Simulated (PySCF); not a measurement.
**HCN (SMILES C#N): M06-2X/STO-6G**

Aim: the vertical ionisation energy of HCN at M06-2X/STO-6G, from 2 runs. 

The calculation is run with PySCF 2.14.0.

20 further runs of the same task are left out: 10 that didn't finish, 10 set aside as unsound or not needed.

**Experimental background.**

From NIST CCCBDB, for the gas: vertical ionisation energy 13.61 eV.

How close the calculation comes is told below.

**1. Starting point**

HCN: 3 atoms, total charge 0, spin state singlet. SMILES: `C#N`. The shape is that of a PBE0-D4/def2-TZVP optimisation.

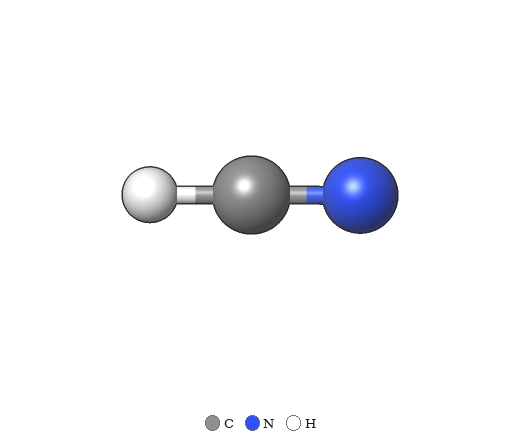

Viewed from a chosen angle; carbon grey, nitrogen blue, hydrogen white.

**2. The energy at M06-2X/STO-6G**

Input file run.py:

```python
from pyscf import gto, dft

molecule = gto.M(
    atom='C -0.005600 -0.024400 -0.005600; N 0.252000 1.061000 0.255200; H -0.246400 -1.036600 -0.249500',
    basis='sto-6g',
    spin=0,
    verbose=3,
    max_memory=1860,
    charge=0,
)

mf = dft.RKS(molecule, xc='m06-2x')
mf.grids.level = 5
mf.conv_tol = 1e-10
mf.kernel()
if not mf.converged:
    mf = mf.newton().run(mf.mo_coeff, mf.mo_occ)

energy = mf.e_tot
print('E(%s) = %.9f' % ('M06-2X', energy))
```

On the command line:

```console
OMP_NUM_THREADS=1 python run.py
```

Output:

```text
converged SCF energy = -93.0761936404509
E(M06-2X) = -93.076193640
```

Wall time 1.9 s (1 thread of Arm Neoverse V1, shared host); peak memory 0.16 GiB.

**3. The doublet cation**

Input file input.xyz:

```xyz
3

C     -0.005600    -0.024400    -0.005600
N      0.252000     1.061000     0.255200
H     -0.246400    -1.036600    -0.249500
```

Input file run.py:

```python
from pyscf import gto, dft

molecule = gto.M(
    atom='input.xyz',
    spin=1,
    max_memory=1860,
    basis='sto-6g',
    charge=1,
    verbose=3,
)

mf = dft.UKS(molecule)
mf.xc = 'm06-2x'
mf.conv_tol = 1e-10
mf.grids.level = 5
mf.kernel()
if not mf.converged:
    mf = mf.newton().run(mf.mo_coeff, mf.mo_occ)

etot = mf.e_tot
print(f'total energy: {etot:.8f} hartree')
```

On the command line:

```console
OMP_NUM_THREADS=1 python run.py
```

Output:

```text
converged SCF energy = -92.5745104630085  <S^2> = 0.75055971  2S+1 = 2.0005596
total energy: -92.57451046 hartree
```

It took 3.9 s on 1 thread of Arm Neoverse V1, shared host; peak memory 0.17 GiB.

**4. Summary of results**

At M06-2X/STO-6G:

| quantity | value |
| --- | --- |
| singlet HCN: total energy | -93.07619 Eh |
| singlet HCN: dipole moment | 2.35 D |
| singlet HCN: HOMO energy | -10.41 eV |
| singlet HCN: LUMO energy | 5.00 eV |
| singlet HCN: HOMO–LUMO gap | 15.40 eV |
| doublet cation: total energy | -92.57451 Eh |
| doublet cation: HOMO energy (highest over α and β) | -22.35 eV |
| doublet cation: LUMO energy (lowest over α and β) | -16.35 eV |
| doublet cation: ⟨S²⟩ | 0.751 |
| vertical ionisation energy (to the doublet cation) | 13.651 eV |

What this shows: The vertical ionisation energy comes to 13.65 eV (1317 kJ/mol). The negative HOMO energy of the first species, 10.41 eV, lies 3.25 eV below that difference. The measured vertical value is 13.61 eV (NIST CCCBDB): this level is 0.04 eV (0.3 %) too high. In a minimal basis such a difference can be off by several eV, whatever the method.
